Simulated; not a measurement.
# How Be2C (Fm-3m) expands on warming

Aim: the lattice, expansion, heat capacity and bulk modulus of Be2C as it warms.

Measurements to reproduce:
- heat capacity C_P per formula unit 43.3 J/mol/K near room temperature (given in “High-Throughput Prediction of Finite-Temperature Properties using the Quasi-Harmonic Approximation”, 2016, arXiv:1603.06924)

Method: DFT RPBE, scalar-relativistic, plane waves, PAW.

The database entry behind the starting cell differs from later determinations by our own check (0.1 to 0.3 % short, probably kX units), so it need not match the best structure at ambient conditions.

**1. Set-up**

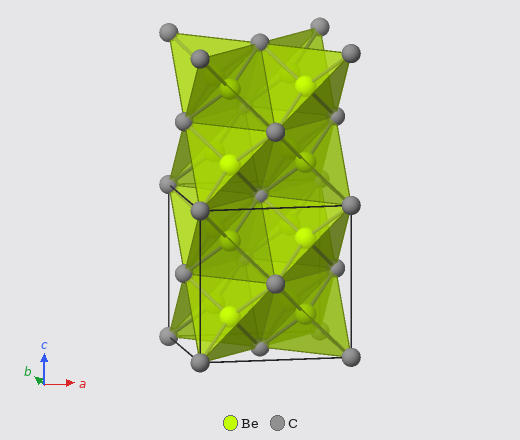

The starting structure, seen slightly off an axis (beryllium green, carbon grey). 1×1×2 cells are drawn. This picture shows the conventional cell, with its axes. Some periodic images of atoms are drawn too.

**2. Probe on a coarse mesh**

A cheap single point shows whether the cell is a metal or an insulator and how far it is from rest; that sets the k-mesh and the occupations of what follows.

The input, input.yaml:

```yaml
crystal:
  lattice:
    - [0.0, 2.165, 2.165]
    - [2.165, 0.0, 2.165]
    - [2.165, 2.165, 0.0]
  atoms:
    - { symbol: Be, position: [0.25, 0.25, 0.25] }
    - { symbol: Be, position: [0.75, 0.75, 0.75] }
    - { symbol: C, position: [0.0, 0.0, 0.0] }
kpoints:
  mp_grid: { grid: [8, 8, 8] }
hamiltonian:
  xc: rpbe
scf:
  occupations: { method: gaussian, width: 0.1 }
output:
  forces: true
  stress: true
  eigenvalues: true
```

Run with:

```
> dft run input.yaml --threads 4 --pin off --max-ram 8192MiB --backend cpu --events-out ev --progress --plain --runs-dir out
```

Numbers of over 12 decimals in the logs are rounded to 6 here.

Log:

```text
Engine: dft, x86_64-unknown-linux-gnu
Pseudopotentials: kind: paw
Pseudopotential: Be, paw, valence charge 2, recommended cutoff 420 eV (normal), Be.paw
Pseudopotential: C, paw, valence charge 4, recommended cutoff 420 eV (normal), C.paw
Functional definition: RPBE
  parameter kappa = 0.804
  parameter beta = 0.066725
  exchange = rpbe_x(kappa = kappa, mu = beta*pi^2/3)
  correlation = pbe_c(beta = beta)
Crystal: 3 atoms, lattice volume = 20.296 Å³
Basis set: ecut = 420 eV, 411 PW (Γ), exchange–correlation on 48×48×48 points (8 copies of the dense FFT grid, shifted against one another)
Bands: 8, of which v1, the nominal top of the filled ones, is band 4 counted from 1 (3 counted from 0)
Symmetry: 48 space group operations
Space group: Fm-3m (ITA 225), of the structure as read, at distance tolerance 2.7e-5 Å
k-points: 29 of 512
Non-local potential: Be, projectors of the file, l = 0: 2, l = 1: 2, l = 2: 1
Non-local potential: C, projectors of the file, l = 0: 2, l = 1: 2, l = 2: 1
PAW form: soft (Blöchl's): semilocal exchange-correlation on the pseudo side does not see the compensation charge
PAW frozen core: Be, regenerated for the run's functional, and the local potential with it (the file was generated under x = pbe(κ = 0.804, μ = 0.219515), c = pbe(β = 0.066725))
PAW frozen core: C, regenerated for the run's functional, and the local potential with it (the file was generated under x = pbe(κ = 0.804, μ = 0.219515), c = pbe(β = 0.066725))
PAW one-centre angular grid: Be, 110 points (default); XC on 64 Gauss nodes
PAW one-centre angular grid: C, 110 points (default); XC on 64 Gauss nodes
Initial density: superposition of atomic densities (neutral atoms: chi_scale 0, normalization atom), corrected by the library's trained network
Initial wavefunctions: pseudopotential atomic-orbital guess
Functional: x = rpbe, c = pbe(β = 0.066725)
SCF iter   1: F=—  HF=-440.216685 eV  |F-HF|=—  |Δ(HF+E_count)|=         —  Δρ=2.59e-3  dr2=6.20e-4  ethr=1.77e-3  ⟨swp⟩=5.1  Hψ=1684  notcnv=0
preconditioner: auto → none  [insulator: Δε(μ)=1.152 eV  Ē_g=13.963 eV  σ=0.100 eV  W_gap=1.00  n_scr=0 (ndim 8)  ℏωp=23.3 eV  f_vac=0.000  D(μ)=0.00/eV (n_scr^D=0)  ε∞_Penn≈3.8]
SCF iter   2: F=—  HF=-440.217032 eV  |F-HF|=—  |Δ(HF+E_count)|=   3.47e-4  Δρ=1.19e-3  dr2=1.28e-4  ethr=7.76e-6  ⟨swp⟩=1.7  Hψ=490  notcnv=0
SCF iter   3: F=—  HF=-440.217062 eV  |F-HF|=—  |Δ(HF+E_count)|=   3.00e-5  Δρ=8.00e-5  dr2=1.13e-6  ethr=1.60e-6  ⟨swp⟩=2.0  Hψ=307  notcnv=0
SCF iter   4: F=—  HF=-440.217018 eV  |F-HF|=—  |Δ(HF+E_count)|=   4.38e-5  Δρ=1.86e-5  dr2=6.12e-8  ethr=1.42e-8  ⟨swp⟩=2.3  Hψ=329  notcnv=0
iter 5 did not close the SCF: its close was put off for the readings that it lacked (scf_convergence_deferred on its scf_iter line)
SCF iter   5: F=-440.217018 eV  HF=-440.217018 eV  |F-HF|=3.19e-9  |Δ(HF+E_count)|=   3.97e-8  Δρ=3.89e-6  dr2=2.07e-9  ethr=7.65e-10  ⟨swp⟩=2.1  Hψ=329  notcnv=0
SCF iter   6: F=-440.217018 eV  HF=-440.217018 eV  |F-HF|=7.19e-11  |Δ(HF+E_count)|=   3.82e-9  Δρ=7.65e-7  dr2=9.06e-11  ethr=2.59e-11  ⟨swp⟩=1.3  Hψ=704  notcnv=0
SCF 1 converged in 6 iterations: F = -440.217018 eV  dr2 = 9.06e-11
  greatest PAW one-centre occupation: 0.626 electrons in one spin orbital (limit 2), on the C atom at site 2 (counted from 0), in its partial waves of l = 0
SCF converged after 6 iterations
Free energy (F): -440.217018 eV
Harris-Foulkes:  -440.217018 eV  (|F-HF|=7.19e-11)
Internal energy: -440.217018 eV  (E = F + TS)
E sigma→0 (E₀):  -440.217018 eV
Fermi energy:    10.264524 eV
--- Per-component energies (eV) ---
  E_band       = 25.882043
  E_kinetic    = 135.020453
  E_local      = -86.243891  (includes V_loc(G=0)·N_el)
  E_nonlocal   = 34.351649
  E_hartree    = 27.470048
  E_xc         = -89.428498
  E_vxc        = -103.442875  (∫ρ·V_xc dr)
  E_paw        = -221.226655  (= ΣΔE_a)
  E_vpaw       = -8.743457  (= ΣTr[D̂ρ^β])
  E_aug_tail   = 0.000007  (compensation charges beyond the density's cutoff)
  E_ewald      = -240.132385
  E_core_change = -0.027746  (= ΣΔE_core)
  E_smearing   = -0.000000  (= −TS)
  E_closure    = -0.000000  (closes the sum)
  Σ components = -440.217018   (vs F -440.217018, Δ=0.00e0)
--- Forces (eV/Å), atoms counted from 1 ---
  atom   1  Be     0.00000000     0.00000000    -0.00000000
  atom   2  Be    -0.00000000     0.00000000     0.00000000
  atom   3  C     -0.00000000     0.00000000     0.00000000
  max |Σ_I F_I| component: 2.31e-17 eV/Å
--- Stress (GPa, compression-positive) ---
        3.981331      -0.000000      -0.000000
       -0.000000       3.981331       0.000000
        0.000000       0.000000       3.981331
  P = ⅓ Tr σ = 3.9813 GPa (39.813 kbar)
--- Band table (eV; the first three rows and the last of 29) ---
  k-point 0: bands = ["-5.4067", "9.6849", "9.6849", "9.6849", "13.8790", "13.8790", "13.8790", "16.4033"]
  k-point 1: bands = ["-5.1573", "7.8065", "9.2460", "9.2460", "14.5197", "14.5197", "14.9517", "17.0283"]
  k-point 2: bands = ["-4.4269", "4.8487", "8.5262", "8.5262", "15.2286", "15.2286", "15.8607", "18.3510"]
  k-point 28: bands = ["-1.4697", "3.4413", "3.7704", "3.7704", "15.4150", "17.8450", "19.2425", "19.2425"]
```

Elapsed: 1.3 s, on 4 threads of Intel Xeon Platinum 8488C (Sapphire Rapids), shared host; peak memory 0.32 GiB.

Numbers from this step:

* pressure: 3.981 GPa
* gap on the k-mesh: 1.159 eV
* volume per atom: 6.765 Å³

The start is under 4.0 GPa at this level and looks like an insulator or semiconductor on this mesh.

**3. Relaxation**

Phonons are second derivatives about a minimum, so cell and atoms are relaxed first, inside the symmetry of the start.

input.yaml, the sections that differ from step 2:

```yaml
kpoints:
  mp_grid: { grid: [12, 12, 12] }
scf:
  occupations: { method: gaussian, width: 0.02 }
output:
  forces: true
  stress: true
  eigenvalues: true
  write_density: true
  write_potential: true
  elf: true
  volumetric_format: npy
relax:
  adjacent_minimum: "off"
  f_tol: 0.005
  max_steps: 80
  cell: { stress_tol: 0.05 }
# crystal, hamiltonian: as in step 2
```

Log:

```text
[...]
Crystal: 3 atoms, lattice volume = 20.296 Å³
Basis set: ecut = 420 eV, 411 PW (Γ), exchange–correlation on 48×48×48 points (8 copies of the dense FFT grid, shifted against one another)
Bands: 8, of which v1, the nominal top of the filled ones, is band 4 counted from 1 (3 counted from 0)
Symmetry: 48 space group operations
[...]
k-points: 72 of 1728
[...]
SCF iter   1: F=—  HF=-440.217237 eV  |F-HF|=—  |Δ(HF+E_count)|=         —  Δρ=2.60e-3  dr2=6.25e-4  ethr=1.77e-3  ⟨swp⟩=6.0  Hψ=4273  notcnv=0
[...]
SCF iter   6: F=-440.217549 eV  HF=-440.217549 eV  |F-HF|=3.54e-11  |Δ(HF+E_count)|=   3.17e-9  Δρ=8.47e-7  dr2=1.22e-10  ethr=4.02e-11  ⟨swp⟩=4.0  Hψ=2511  notcnv=0
SCF 1 converged in 6 iterations: F = -440.217549 eV  dr2 = 1.22e-10
[...]
relax step   1: F+E_penalty+E_count = -440.21754868 eV  Δ(F+E_penalty+E_count) = +0.000e0 eV  max|allowed force component| = 4.626e-17 eV/Å  Δτ_max = 0.0000 Å  P = +3.991 GPa  Ω = 20.296 Å³  (6 SCF iters, dr2 threshold 1.00e-7 eV, accepted)
Crystal: 3 atoms, lattice volume = 20.478 Å³
[...]
iter 1 solved again at ethr=5.69e-6 eV; its pass at ethr=3.10e-3 eV (dr2=4.56e-4 eV) is discarded
[...]
SCF iter   4: F=-440.220758 eV  HF=-440.220758 eV  |F-HF|=4.91e-8  |Δ(HF+E_count)|=   8.43e-7  Δρ=2.68e-5  dr2=1.42e-7  ethr=3.75e-9  ⟨swp⟩=5.9  Hψ=2875  notcnv=0
SCF 2 converged in 4 iterations: F = -440.220758 eV  dr2 = 1.42e-7
[...]
relax step   2: F+E_penalty+E_count = -440.22075844 eV  Δ(F+E_penalty+E_count) = -3.210e-3 eV  max|allowed force component| = 1.634e-16 eV/Å  Δτ_max = 0.0000 Å  P = +2.136 GPa  Ω = 20.478 Å³  energy of the carried Pulay correction = -2.728e-4 eV  (4 SCF iters, dr2 threshold 3.00e-7 eV, accepted)
Crystal: 3 atoms, lattice volume = 20.692 Å³
[...]
SCF iter   4: F=-440.221891 eV  HF=-440.221891 eV  |F-HF|=8.50e-8  |Δ(HF+E_count)|=   1.35e-6  Δρ=3.55e-5  dr2=2.55e-7  ethr=3.75e-9  ⟨swp⟩=5.9  Hψ=2930  notcnv=0
SCF 3 converged in 4 iterations: F = -440.221891 eV  dr2 = 2.55e-7
[...]
relax step   3: F+E_penalty+E_count = -440.22189117 eV  Δ(F+E_penalty+E_count) = -1.133e-3 eV  max|allowed force component| = 1.503e-16 eV/Å  Δτ_max = 0.0000 Å  P = +0.049 GPa  Ω = 20.692 Å³  energy of the carried Pulay correction = -5.899e-4 eV  (4 SCF iters, dr2 threshold 3.00e-7 eV, accepted)
[...]
relax step   4: F+E_penalty+E_count = -440.22255688 eV  Δ(F+E_penalty+E_count) = -6.657e-4 eV  max|allowed force component| = 1.542e-16 eV/Å  Δτ_max = 0.0000 Å  P = +0.097 GPa  Ω = 20.692 Å³  stress off target by 9.68e-2 GPa  SCF on the basis re-selected at this cell (its energy is not comparable with the rows above)  (5 SCF iters)
[...]
relax step   5: F+E_penalty+E_count = -440.22254531 eV  Δ(F+E_penalty+E_count) = +1.157e-5 eV  max|allowed force component| = 1.573e-16 eV/Å  Δτ_max = 0.0000 Å  P = +0.002 GPa  Ω = 20.702 Å³  energy of the carried Pulay correction = -1.466e-5 eV  (3 SCF iters, dr2 threshold 2.34e-8 eV, accepted)
[...]
SCF iter   4: F=-440.222545 eV  HF=-440.222545 eV  |F-HF|=4.38e-12  |Δ(HF+E_count)|=  1.98e-10  Δρ=3.86e-7  dr2=2.79e-11  ethr=1.00e-12  ⟨swp⟩=3.8  Hψ=2382  notcnv=0
SCF 6 converged in 4 iterations: F = -440.222545 eV  dr2 = 2.79e-11
relax step   6: F+E_penalty+E_count = -440.22254531 eV  Δ(F+E_penalty+E_count) = -7.753e-10 eV  max|allowed force component| = 1.542e-16 eV/Å  Δτ_max = 0.0000 Å  P = +0.002 GPa  Ω = 20.702 Å³  stress off target by 2.26e-3 GPa  SCF on the basis re-selected at this cell (its energy is not comparable with the rows above)  (4 SCF iters)
[...]
SCF converged after 4 iterations
Free energy (F): -440.222545 eV
[...]
Internal energy: -440.222545 eV  (E = F + TS)
E sigma→0 (E₀):  -440.222545 eV
Fermi energy:    10.032684 eV
[...]
--- Stress (GPa, compression-positive) ---
        0.002259      -0.000000       0.000000
        0.000000       0.002259      -0.000000
        0.000000      -0.000000       0.002259
  P = ⅓ Tr σ = 0.0023 GPa (0.023 kbar)
--- Band table (eV; the first three rows and the last of 72) ---
[...]
--- Relaxed structure (4 steps of the walk, 4 accepted, 2 SCFs on fresh bases) ---
  F+E_penalty+E_count = -440.22254531 eV   max|allowed force component| = 1.542e-16 eV/Å   (the final SCF, on the basis selected at the relaxed cell)
  cell:  # Å, volume = 20.7024 Å³
    - [0, 2.179365, 2.179365]
    - [2.179365, 0, 2.179365]
    - [2.179365, 2.179365, 0]
  atoms:
    - { symbol: Be, position: [0.25, 0.25, 0.25] }
    - { symbol: Be, position: [0.75, 0.75, 0.75] }
    - { symbol: C, position: [0, 0, 0] }
```

Run time: 1.6 s. Hardware: 4 threads; peak memory 0.35 GiB.

Relaxation path:

| step | energy less that of the first step (eV) | largest force component (eV/Å) | pressure (GPa) | volume (Å³) |
| --- | --- | --- | --- | --- |
| 1 | 0.0000 | 0.0000 | 3.99 | 20.30 |
| 2 | -0.0032 | 0.0000 | 2.14 | 20.48 |
| 3 | -0.0043 | 0.0000 | 0.05 | 20.69 |
| 4* | -0.0050 | 0.0000 | 0.10 | 20.69 |
| 5 | -0.0050 | 0.0000 | 0.00 | 20.70 |
| 6* | -0.0050 | 0.0000 | 0.00 | 20.70 |

Relaxation steps marked * repeat the geometry before them on a plane-wave basis chosen anew for their cell, so energy and pressure can jump there.

The run keeps the 48 symmetry operations that it works with, so distortions that break them were not tested.

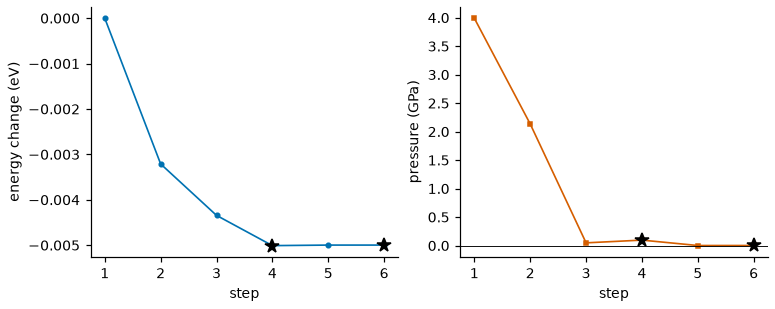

Energy and pressure along the relaxation. Stars mark steps on a basis chosen anew.

| conventional cell, symmetrised | before | after | change |
| --- | --- | --- | --- |
| a (Å) | 4.330 | 4.359 | +0.7 % |
| b (Å) | 4.330 | 4.359 | +0.7 % |
| c (Å) | 4.330 | 4.359 | +0.7 % |
| volume (Å³/atom) | 6.77 | 6.90 | +2.0 % |

Final coordinates:

```
Be C
1.0
     0.00000    2.17936    2.17936
     2.17936    0.00000    2.17936
     2.17936    2.17936    0.00000
Be C
2 1
Direct
  0.25000 0.25000 0.25000
  0.75000 0.75000 0.75000
  0.00000 0.00000 0.00000
```

Numbers from this step:

```
pressure          : 0.002259 GPa
gap on the k-mesh : 1.151 eV
volume per atom   : 6.901 Å³
```

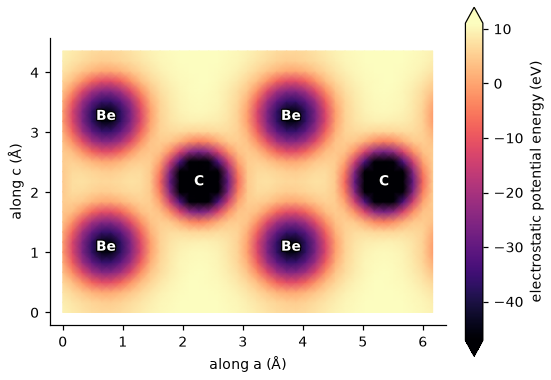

Electrostatic potential energy in the ac plane of a cell with a along [110], b along [-110] and c along [001] of the cube at fractional y = 0.000, with atoms of Be and C within 0.2 Å of it. With pseudopotentials it is smooth inside the atoms' cores, unlike the true potential. The map starts off the cell's origin, so that atoms lie inside it.

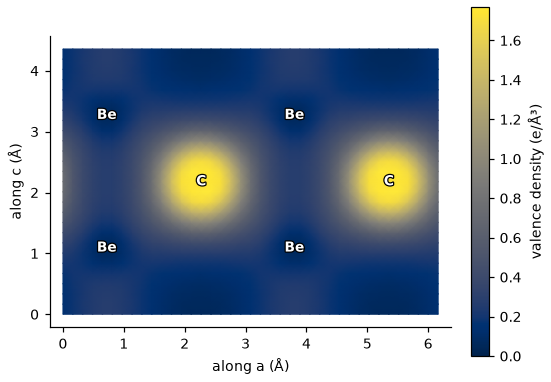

Valence density in the ac plane of a cell with a along [110], b along [-110] and c along [001] of the cube at fractional y = 0.000, with atoms of Be and C within 0.2 Å of it. It is the smooth field of the valence electrons, not physical close to the nuclei. The map starts off the cell's origin, so that atoms lie inside it.

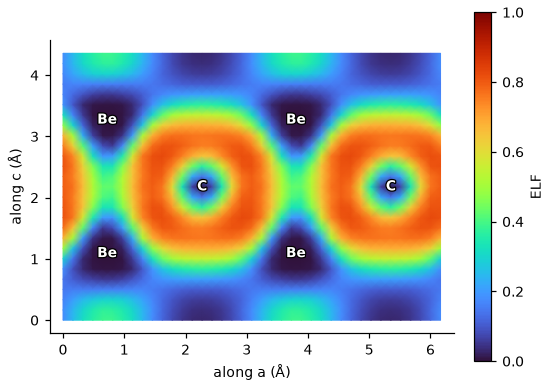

ELF in the ac plane of a cell with a along [110], b along [-110] and c along [001] of the cube at fractional y = 0.000, with atoms of Be and C within 0.2 Å of it. It is the smooth field of the valence electrons, not physical close to the nuclei. The map starts off the cell's origin, so that atoms lie inside it.

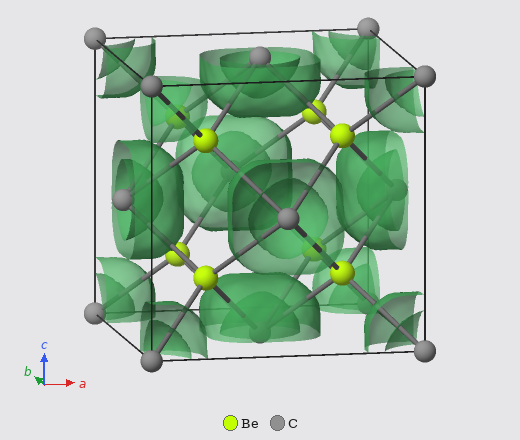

Surface of ELF = 0.74.

The relaxation ends with a pressure of 0.00 GPa.

**4. Tight relaxation**

The relaxation is repeated with tighter thresholds on force and stress, since phonons are sensitive to what is left; a change of mesh or smearing in the input moves the cell too.

The input, input.yaml:

```yaml
crystal:
  lattice:
    - [0.0, 2.1793649655, 2.1793649655]
    - [2.1793649655, 0.0, 2.1793649655]
    - [2.1793649655, 2.1793649655, 0.0]
  atoms:
    - { symbol: Be, position: [0.25, 0.25, 0.25] }
    - { symbol: Be, position: [0.75, 0.75, 0.75] }
    - { symbol: C, position: [0.0, 0.0, 0.0] }
kpoints:
  mp_grid: { grid: [12, 12, 12] }
hamiltonian:
  xc: rpbe
scf:
  occupations: { method: fixed }
output:
  forces: true
  stress: true
  eigenvalues: true
relax:
  adjacent_minimum: "off"
  f_tol: 0.001
  max_steps: 60
  cell: { stress_tol: 0.01 }
```

Log:

```text
[...]
Crystal: 3 atoms, lattice volume = 20.702 Å³
Basis set: ecut = 420 eV, 411 PW (Γ), exchange–correlation on 48×48×48 points (8 copies of the dense FFT grid, shifted against one another)
Bands: 8, of which v1, the nominal top of the filled ones, is band 4 counted from 1 (3 counted from 0)
Symmetry: 48 space group operations
[...]
k-points: 72 of 1728
[...]
--- Relaxed structure (1 steps of the walk, 1 accepted, 1 SCFs on fresh bases) ---
[...]
cell:  # Å, volume = 20.7024 Å³
    - [0.0, 2.1793649655, 2.1793649655]
    - [2.1793649655, 0.0, 2.1793649655]
    - [2.1793649655, 2.1793649655, 0.0]
  atoms:
    - { symbol: Be, position: [0.25, 0.25, 0.25] }
    - { symbol: Be, position: [0.750000, 0.750000, 0.750000] }
    - { symbol: C, position: [0.0, 0.0, 0.0] }
[key lines of the parts left out:]
SCF converged after 5 iterations
Free energy (F): -440.222545 eV
Fermi energy:    9.457014 eV
P = ⅓ Tr σ = 0.0023 GPa (0.023 kbar)
```

Run time: 0.63 s. Hardware: 4 threads; peak memory 0.35 GiB; 1.8 s of CPU time.

Little changed from the start: no atom moved by 0.005 Å and no cell edge by 0.1 %.

This step gave:

```yaml
pressure: 0.002289 GPa
```

The residual pressure is 0.0023 GPa, small enough for phonons.

(Part 1 of 3 ends here.)

[Logs are printed without paths, hosts, clocks, repeated set-up lines and the standing remarks that a program may print on its own settings, such as how far it seeks lower states.]

[Hosts, paths, dates, database ids (printed as entryN), source tags and the programs' standing remarks are cut or masked in the printed files.]

[A step with changed settings may run another functional than the one named; its input shows which.]
